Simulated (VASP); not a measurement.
# Sr2MgAl3: Ti into a neighbouring Al vacancy, part 4 of 6

Aim: the barrier for one hop in Sr2MgAl3: Ti into a neighbouring Al vacancy. The start is a cell from a database of measured crystal structures.

VASP 6.6.1, plane waves and PAW; the level of theory is named at each step.

So far. Step 3 (Relax the host again, on a new basis): The start already met the threshold, so nothing moved. Step 4 (Relax the start): The run ended after 14 ionic steps, 0.146 eV below its first step, once the forces on the free atoms met EDIFFG = -0.05.

## Step 5: Relax the end

Level of this step: PBE; plane waves and PAW (Sr_sv, Al, Ti, Mg) (VASP).

The end state is relaxed in the same way, so that both ends share their errors.

The input, INCAR:

```
SYSTEM = Sr8Mg4TiAl10
PREC = Normal
ENCUT = 280
EDIFF = 1E-05
NELM = 120
ISMEAR = 1
SIGMA = 0.15
LREAL = Auto
ALGO = Fast
GGA = PE
NBANDS = 84
LASPH = .TRUE.
LORBIT = 11
LWAVE = .FALSE.
LCHARG = .FALSE.
NCORE = 3
IBRION = 2
NSW = 60
ISIF = 2
EDIFFG = -0.05
POTIM = 0.4
MAXMIX = 40
ISYM = 0
```

The input, POSCAR:

```
Sr8Mg4TiAl10
1.0
    6.0290786776      0.0000000000      0.0000000000
   -3.0145393388      5.2213352963      0.0000000000
    0.0000000000      0.0000000000     19.0982079942
Sr Al Ti Mg
8 10 1 4
Direct
    0.6698560043      0.3380242673      0.4656290709
    0.6654176984      0.3362147565      0.9662060605
    0.3356440435      0.6653443394      0.2143888588
    0.3321145409      0.6649589497      0.7167525802
    0.6641855633      0.3270864668      0.2828077563
    0.6709003204      0.3359371309      0.7833888786
    0.3341832251      0.6683734085      0.0345498753
    0.3367312795      0.6676491189      0.5339600474
    0.6537116212      0.8303181111      0.8726428634
    0.8258774012      0.1738522508      0.1235073480
    0.8261308364      0.1712311546      0.6259031683
    0.1745907998      0.3500148418      0.8762763958
    0.3470447698      0.1703714506      0.1234141773
    0.3530549677      0.1732995482      0.6242789219
    0.1738377892      0.8255409648      0.3758923793
    0.1738647279      0.8263268209      0.8742516788
    0.8258517507      0.6485881459      0.1256973319
    0.8284093380      0.6467080931      0.6224173187
    0.6594744351      0.8360337181      0.3739518128
   -0.0030208741      0.0022560089      0.2491195807
   -0.0023453374     -0.0013334423      0.7505571225
   -0.0008122854      0.0010644129     -0.0001848689
   -0.0034145279     -0.0012250746      0.4990047237
```

The input, KPOINTS:

```
Automatic mesh
0
Gamma
4 4 1
0 0 0
```

The projector-augmented-wave data sets are Sr_sv, Al, Ti and Mg (PBE family, release 64).

Started as:

```bash
mpirun -np 3 vasp_std
```

The log of the run:

```text
[... set-up lines as in an earlier step ...]
 entering main loop
       N       E                     dE             d eps       ncg     rms          rms(c)
DAV:   1     0.519259054699E+03    0.51926E+03   -0.36160E+04  1744   0.765E+02
DAV:   2    -0.136322205592E+02   -0.53289E+03   -0.51513E+03  1880   0.213E+02
DAV:   3    -0.660955974222E+02   -0.52463E+02   -0.51578E+02  2264   0.511E+01
DAV:   4    -0.708640654673E+02   -0.47685E+01   -0.47344E+01  2984   0.155E+01
DAV:   5    -0.711081153687E+02   -0.24405E+00   -0.24392E+00  2424   0.305E+00    0.545E+01
RMM:   6    -0.964440696011E+02   -0.25336E+02   -0.12958E+02  2217   0.231E+01    0.440E+01
RMM:   7    -0.838318639532E+02    0.12612E+02   -0.24636E+01  1860   0.946E+00    0.377E+01
RMM:   8    -0.749552511283E+02    0.88766E+01   -0.18625E+01  2107   0.661E+00    0.141E+01
RMM:   9    -0.675593639118E+02    0.73959E+01   -0.45216E+00  1910   0.511E+00    0.878E+00
RMM:  10    -0.667629058978E+02    0.79646E+00   -0.17869E+00  2211   0.180E+00    0.698E+00
RMM:  11    -0.670917383958E+02   -0.32883E+00   -0.28821E-01  2386   0.895E-01    0.766E+00
RMM:  12    -0.662542912439E+02    0.83745E+00   -0.72386E-01  2079   0.142E+00    0.539E+00
RMM:  13    -0.658745427027E+02    0.37975E+00   -0.14801E+00  2195   0.165E+00    0.236E+00
RMM:  14    -0.658389661117E+02    0.35577E-01   -0.15501E-01  2254   0.494E-01    0.193E+00
RMM:  15    -0.659438251247E+02   -0.10486E+00   -0.82407E-02  2356   0.460E-01    0.354E+00
RMM:  16    -0.659025541728E+02    0.41271E-01   -0.84919E-01  2246   0.141E+00    0.389E+00
RMM:  17    -0.658722854853E+02    0.30269E-01   -0.12078E-01  2371   0.369E-01    0.357E+00
RMM:  18    -0.657917827898E+02    0.80503E-01   -0.84762E-02  2444   0.442E-01    0.489E-01
RMM:  19    -0.657876168223E+02    0.41660E-02   -0.13226E-02  2325   0.184E-01    0.289E-01
RMM:  20    -0.657921337338E+02   -0.45169E-02   -0.85072E-03  2544   0.131E-01    0.726E-01
WARNING in EDDRMM: call to ZHEGV failed, returncode =   6  3     36
RMM:  21    -0.657939680074E+02   -0.18343E-02   -0.27518E-03  2427   0.742E-02    0.926E-01
RMM:  22    -0.657872033167E+02    0.67647E-02   -0.99452E-03  2347   0.152E-01    0.106E-01
RMM:  23    -0.657872203478E+02   -0.17031E-04   -0.15594E-03  2150   0.455E-02    0.974E-02
WARNING in EDDRMM: call to ZHEGV failed, returncode =   6  3     62
RMM:  24    -0.657871940753E+02    0.26273E-04   -0.25445E-04  2043   0.260E-02    0.583E-02
RMM:  25    -0.657871965070E+02   -0.24317E-05   -0.12871E-04  1958   0.239E-02    0.394E-02
RMM:  26    -0.657872043304E+02   -0.78234E-05   -0.45032E-05  1674   0.144E-02
   1 F= -.65787204E+02 E0= -.65782856E+02  d E =-.657872E+02
 curvature:   0.00 expect dE= 0.000E+00 dE for cont linesearch  0.000E+00
 trial: gam= 0.00000 g(F)=  0.320E-01 g(S)=  0.000E+00 ort = 0.000E+00 (trialstep = 0.100E+01)
 search vector abs. value=  0.320E-01
 bond charge predicted
       N       E                     dE             d eps       ncg     rms          rms(c)
DAV:   1    -0.658148875439E+02   -0.27691E-01   -0.84653E-01  2064   0.271E+00    0.458E-01
RMM:   2    -0.658187586018E+02   -0.38711E-02   -0.31016E-02  2025   0.570E-01    0.630E-01
RMM:   3    -0.658167675583E+02    0.19910E-02   -0.75105E-03  2255   0.270E-01    0.246E-01
RMM:   4    -0.658166305165E+02    0.13704E-03   -0.18396E-03  2809   0.109E-01    0.127E-01
RMM:   5    -0.658165971708E+02    0.33346E-04   -0.79210E-04  2677   0.699E-02    0.827E-02
WARNING in EDDRMM: call to ZHEGV failed, returncode =   8  4     33
RMM:   6    -0.658167013320E+02   -0.10416E-03   -0.30590E-04  2431   0.518E-02    0.118E-01
RMM:   7    -0.658166493936E+02    0.51938E-04   -0.17556E-04  2476   0.379E-02    0.674E-02
RMM:   8    -0.658166410565E+02    0.83371E-05   -0.10831E-04  2215   0.302E-02    0.487E-02
RMM:   9    -0.658166385247E+02    0.25318E-05   -0.78746E-05  2181   0.263E-02
   2 F= -.65816639E+02 E0= -.65812477E+02  d E =-.294342E-01
[...]
WARNING in EDDRMM: call to ZHEGV failed, returncode =   6  3     51
[... from here on, the cycles between the ionic steps are left out ...]
   3 F= -.65874371E+02 E0= -.65870699E+02  d E =-.871667E-01
[...]
WARNING in EDDRMM: call to ZHEGV failed, returncode =   6  3     37
[...]
WARNING in EDDRMM: call to ZHEGV failed, returncode =   8  4     41
[...]
WARNING in EDDRMM: call to ZHEGV failed, returncode =   6  3     37
   4 F= -.65849096E+02 E0= -.65846612E+02  d E =-.618914E-01
[...]
WARNING in EDDRMM: call to ZHEGV failed, returncode =   8  4     40
[...]
WARNING in EDDRMM: call to ZHEGV failed, returncode =   8  4     49
   5 F= -.65887142E+02 E0= -.65883893E+02  d E =-.999376E-01
[...]
WARNING in EDDRMM: call to ZHEGV failed, returncode =   6  3     35
[...]
WARNING in EDDRMM: call to ZHEGV failed, returncode =   6  3     43
[...]
WARNING in EDDRMM: call to ZHEGV failed, returncode =   6  3     57
[...]
WARNING in EDDRMM: call to ZHEGV failed, returncode =   6  3     49
   6 F= -.65898545E+02 E0= -.65895376E+02  d E =-.114035E-01
[...]
WARNING in EDDRMM: call to ZHEGV failed, returncode =   8  4     40
   7 F= -.65915518E+02 E0= -.65913013E+02  d E =-.283763E-01
[...]
WARNING in EDDRMM: call to ZHEGV failed, returncode =   8  4     61
WARNING in EDDRMM: call to ZHEGV failed, returncode =   6  3     44
   8 F= -.65915784E+02 E0= -.65913402E+02  d E =-.286423E-01
[...]
WARNING in EDDRMM: call to ZHEGV failed, returncode =   6  3     36
[...]
WARNING in EDDRMM: call to ZHEGV failed, returncode =   6  3     50
   9 F= -.65925018E+02 E0= -.65922964E+02  d E =-.923380E-02
  10 F= -.65930886E+02 E0= -.65929189E+02  d E =-.151021E-01
[...]
WARNING in EDDRMM: call to ZHEGV failed, returncode =   6  3     63
[...]
WARNING in EDDRMM: call to ZHEGV failed, returncode =   6  3     43
  11 F= -.65929445E+02 E0= -.65928280E+02  d E =-.136609E-01
  12 F= -.65932536E+02 E0= -.65931092E+02  d E =-.167519E-01
  13 F= -.65937626E+02 E0= -.65936147E+02  d E =-.508984E-02
[...]
WARNING in EDDRMM: call to ZHEGV failed, returncode =   6  3     60
  14 F= -.65938611E+02 E0= -.65936824E+02  d E =-.607446E-02
 curvature:  -9.84 expect dE=-0.112E-01 dE for cont linesearch -0.217E-03
 trial: gam= 0.79640 g(F)=  0.113E-02 g(S)=  0.000E+00 ort =-0.223E-03 (trialstep = 0.644E+01)
 search vector abs. value=  0.220E-02
 bond charge predicted
       N       E                     dE             d eps       ncg     rms          rms(c)
DAV:   1    -0.659386123906E+02   -0.11028E-04   -0.25453E+00  1696   0.437E+00    0.621E-01
RMM:   2    -0.659408705611E+02   -0.22582E-02   -0.52770E-02  1989   0.770E-01    0.374E-01
RMM:   3    -0.659417869692E+02   -0.91641E-03   -0.14653E-02  2570   0.337E-01    0.292E-01
RMM:   4    -0.659419826755E+02   -0.19571E-03   -0.25047E-03  2854   0.132E-01    0.210E-01
WARNING in EDDRMM: call to ZHEGV failed, returncode =   6  3     36
RMM:   5    -0.659420535497E+02   -0.70874E-04   -0.72298E-04  2712   0.721E-02    0.131E-01
RMM:   6    -0.659421231830E+02   -0.69633E-04   -0.48402E-04  2606   0.636E-02    0.108E-01
RMM:   7    -0.659421653422E+02   -0.42159E-04   -0.27629E-04  2471   0.474E-02    0.122E-01
WARNING in EDDRMM: call to ZHEGV failed, returncode =   6  3     54
WARNING in EDDRMM: call to ZHEGV failed, returncode =   6  3     63
RMM:   8    -0.659421874532E+02   -0.22111E-04   -0.19316E-04  2214   0.394E-02    0.120E-01
RMM:   9    -0.659421895958E+02   -0.21426E-05   -0.12709E-04  2060   0.341E-02    0.112E-01
RMM:  10    -0.659421929330E+02   -0.33372E-05   -0.10983E-04  2021   0.310E-02    0.106E-01
RMM:  11    -0.659421858976E+02    0.70355E-05   -0.80627E-05  1973   0.280E-02
  15 F= -.65942186E+02 E0= -.65940097E+02  d E =-.357533E-02
 trial-energy change:   -0.003575  1 .order   -0.004052   -0.006155   -0.001950
 step:   9.4191(harm=  9.4191)  dis= 0.04866  next Energy=   -65.943115 (dE=-0.450E-02)
 reached required accuracy - stopping structural energy minimisation
```

Elapsed: 12 min, on 3 MPI ranks of AMD EPYC 7R43, shared host; peak memory 0.53 GiB; 34 min of CPU time.

From OUTCAR (step 5):

```text
   NELECT =     122.0000    total number of electrons

 E-fermi :   3.6237

 k-point     1 :       0.0000    0.0000    0.0000
  band No.  band energies     occupation
    ...
     59       3.0302      2.00000
     60       3.0819      2.00000
     61       3.2567      2.00293
     62       3.5925      1.34286
     63       3.6494      0.71463
     64       3.7680     -0.04156
     65       3.8081     -0.07091
     66       3.8213     -0.06856
     67       3.9570     -0.00730
     68       4.1774     -0.00000
    ...

  Total        0.8129078      4.2073428      5.2814262     -0.7827791      0.0075813      0.0193380
  in kB        2.1663405     11.2122644     14.0746190     -2.0860496      0.0202036      0.0515344
  external PRESSURE =       9.1510746 kB  Pullay stress =       0.0000000 kB

 POSITION                                       TOTAL-FORCE (eV/Angst)
 -----------------------------------------------------------------------------------
      2.99289      1.72601      8.95750        -0.006893      0.007603      0.031502
      3.01389      1.74567     18.40640         0.010509     -0.018165      0.007870
     -0.02468      3.46448      4.12776         0.026476      0.026439      0.000056
     -0.00388      3.47860     13.66040         0.005610     -0.011576      0.029931
      2.98807      1.72964      5.34964        -0.004612     -0.008011     -0.037770
      3.00867      1.74108     14.99889         0.032833      0.002596     -0.011779
     -0.00117      3.47959      0.64072        -0.003989     -0.016019     -0.006143
     -0.01543      3.46683     10.18203        -0.003384      0.017376     -0.016482
      1.45386      4.32686     16.70042        -0.014419      0.004593      0.002948
      4.45097      0.89157      2.31524         0.002242     -0.005687      0.034785
      4.45563      0.89063     11.98874        -0.002126     -0.003637     -0.023223
      0.01378      1.80079     16.70380        -0.027698     -0.007640     -0.005922
      1.54882      0.88718      2.32520        -0.011036     -0.001148      0.016613
      1.55232      0.88896     11.97910        -0.014412     -0.007529     -0.014273
     -1.48083      4.37165      7.15345         0.006782     -0.007140      0.003565
     -1.43994      4.33345     16.70106        -0.007717     -0.002289      0.003260
      2.99480      3.39331      2.31896        -0.007522      0.008869     -0.006389
      2.99914      3.39279     11.98891        -0.012076      0.012973      0.001766
      1.73952      4.51593      7.15366         0.013868      0.015777     -0.004348
      2.99734      5.16768      4.60105        -0.002470      0.003497      0.008754
      0.00716      0.00549     14.34313        -0.005996     -0.020131     -0.001348
     -3.01016      5.21995     19.06239         0.007514      0.006152     -0.001679
      2.99735      5.16640      9.70514         0.018517      0.003098     -0.011693
 -----------------------------------------------------------------------------------
    total drift:                               -0.027350     -0.004463      0.008408

  FREE ENERGIE OF THE ION-ELECTRON SYSTEM (eV)
  ---------------------------------------------------
  free  energy   TOTEN  =       -65.9421858976 eV

  energy  without entropy=      -65.9359193103  energy(sigma->0) =      -65.94009704

[... 6 parts as in an earlier step ...]

[... 9 further parts left out ...]
```

CONTCAR:

```
Sr8Mg4TiAl10
   1.00000000000000
     6.0290786776000003    0.0000000000000000    0.0000000000000000
    -3.0145393388000001    5.2213352963000004    0.0000000000000000
     0.0000000000000000    0.0000000000000000   19.0982079941999991
  Sr              Al              Ti              Mg
     8    10     1     4
Direct
     0.6616939427387795    0.3305684105974752    0.4690230670074692
     0.6670590862966124    0.3343334442552522    0.9637763018913758
     0.3276680840578434    0.6635228318574100    0.2161331479625692
     0.3324701840171619    0.6662271568141298    0.7152713392365390
     0.6612424076174441    0.3312641612279139    0.2801121052326962
     0.6657549994299383    0.3334555246841791    0.7853557011165343
     0.3330154486744645    0.6664175038460742    0.0335485030789959
     0.3294282664953618    0.6639741070397356    0.5331403838995925
     0.6554847929773878    0.8286882566094479    0.8744496736832282
     0.8236278055629139    0.1707560872242535    0.1212282110238502
     0.8243103241461411    0.1705752441203141    0.6277416127895625
     0.1747308123470799    0.3448906473043337    0.8746267047832383
     0.3418486921678025    0.1699149239344928    0.1217497751886388
     0.3426004792085203    0.1702558005394637    0.6272370525518375
     0.1730192141837477    0.8372674518143105    0.3745612121214443
     0.1761419899820789    0.8299501809063305    0.8744830619156192
     0.8216734386401869    0.6498939857341606    0.1214226542747317
     0.8223418940748464    0.6497934635882660    0.6277503190569221
     0.7209703687637146    0.8648989548305649    0.3745723917344828
     0.9920094094938233    0.9897229295332935    0.2409153060945050
     0.0017139870028701    0.0010521504032756    0.7510198354199845
     0.0005936388231400    0.9997340166679261    0.9981245254424277
     0.9918888208981390    0.9894782092673917    0.5081701966937497
```

Relaxation path:

```tsv
step	energy less that of the first step (eV)	largest force (eV/Å)
1	0.0000	0.2980
2	-0.0294	0.2596
3	-0.0872	0.2097
4	-0.0619	0.2677
5	-0.0999	0.2005
6	-0.1113	0.1808
7	-0.1283	0.1249
8	-0.1286	0.1112
9	-0.1378	0.0967
10	-0.1437	0.0814
11	-0.1422	0.1385
12	-0.1453	0.0919
13	-0.1504	0.0843
14	-0.1514	0.0624
15	-0.1550	0.0389
```

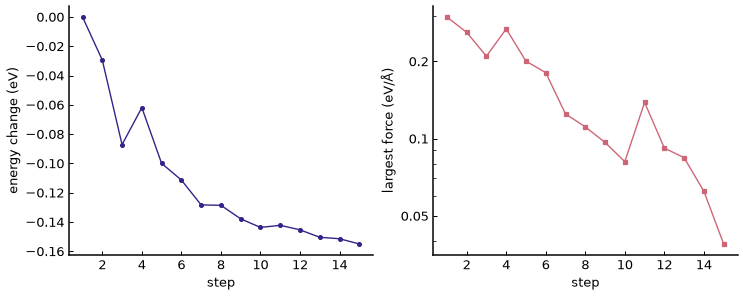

Energy and largest force along the relaxation.

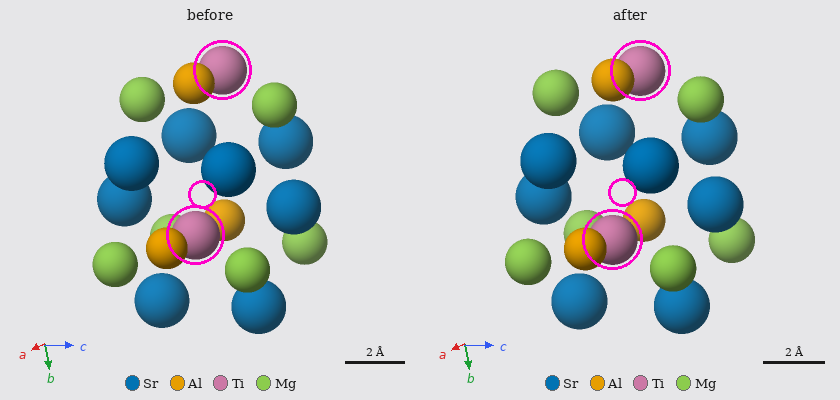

Before and after: the atoms that start within 5 Å of the centre. Ti19, which moves most, is ringed if it is among them. A ring with no atom in it marks the empty centre.

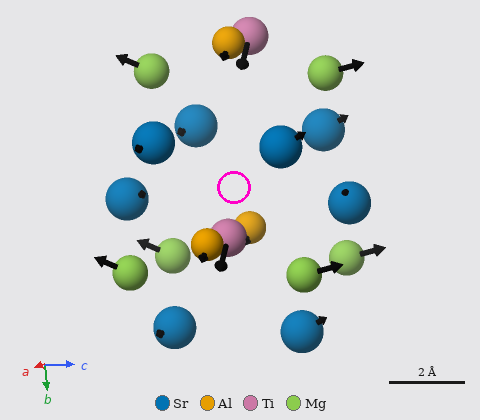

Displacements in the relaxation near the centre, exaggerated; the longest in the cell stands for 0.32 Å. A ring marks the centre wherever it is empty.

The atoms that moved most (Å):

```tsv
atom	dx	dy	dz	length
Ti19	0.284	0.151	0.012	0.322
Mg23	0.000	-0.049	0.175	0.182
Mg20	0.008	-0.065	-0.157	0.170
Al18	-0.046	0.016	0.102	0.113
Al17	-0.029	0.007	-0.082	0.087
Sr1	-0.027	-0.039	0.065	0.080
Al14	-0.054	-0.016	0.056	0.080
Al15	-0.040	0.061	-0.025	0.078
```

Final coordinates:

```cif
data_structure
_symmetry_space_group_name_H-M 'P 1'
_symmetry_Int_Tables_number 1
_cell_length_a 6.0291
_cell_length_b 6.0291
_cell_length_c 19.0982
_cell_angle_alpha 90.000
_cell_angle_beta 90.000
_cell_angle_gamma 120.000
_cell_volume 601.21
loop_
_atom_site_label
_atom_site_type_symbol
_atom_site_fract_x
_atom_site_fract_y
_atom_site_fract_z
_atom_site_occupancy
Sr1 Sr 0.66169 0.33057 0.46902 1
Sr2 Sr 0.66706 0.33433 0.96378 1
Sr3 Sr 0.32767 0.66352 0.21613 1
Sr4 Sr 0.33247 0.66623 0.71527 1
Sr5 Sr 0.66124 0.33126 0.28011 1
Sr6 Sr 0.66575 0.33346 0.78536 1
Sr7 Sr 0.33302 0.66642 0.03355 1
Sr8 Sr 0.32943 0.66397 0.53314 1
Al9 Al 0.65548 0.82869 0.87445 1
Al10 Al 0.82363 0.17076 0.12123 1
Al11 Al 0.82431 0.17058 0.62774 1
Al12 Al 0.17473 0.34489 0.87463 1
Al13 Al 0.34185 0.16991 0.12175 1
Al14 Al 0.34260 0.17026 0.62724 1
Al15 Al 0.17302 0.83727 0.37456 1
Al16 Al 0.17614 0.82995 0.87448 1
Al17 Al 0.82167 0.64989 0.12142 1
Al18 Al 0.82234 0.64979 0.62775 1
Ti19 Ti 0.72097 0.86490 0.37457 1
Mg20 Mg 0.99201 0.98972 0.24092 1
Mg21 Mg 0.00171 0.00105 0.75102 1
Mg22 Mg 0.00059 0.99973 0.99812 1
Mg23 Mg 0.99189 0.98948 0.50817 1
```

This step gave:

```yaml
electronic_cycles: 218
energy_at_zero_smearing: -65.9401 eV
fermi_energy: 3.624 eV
```

The run ended after 15 ionic steps, 0.155 eV below its first step, once the forces on the free atoms met EDIFFG = -0.05.

(Part 4 of 6 ends here.)

[Lines on the potential files, build, host, timing and source positions are cut from VASP's logs without a mark.]

[Logs are printed without paths, hosts, clocks, repeated set-up lines and the standing remarks that a program may print on its own settings, such as how far it seeks lower states.]

[Hosts, paths, dates, database ids (printed as entryN), source tags and the programs' standing remarks are cut or masked in the printed files.]

[Runs that stopped without an error message from VASP are left out.]
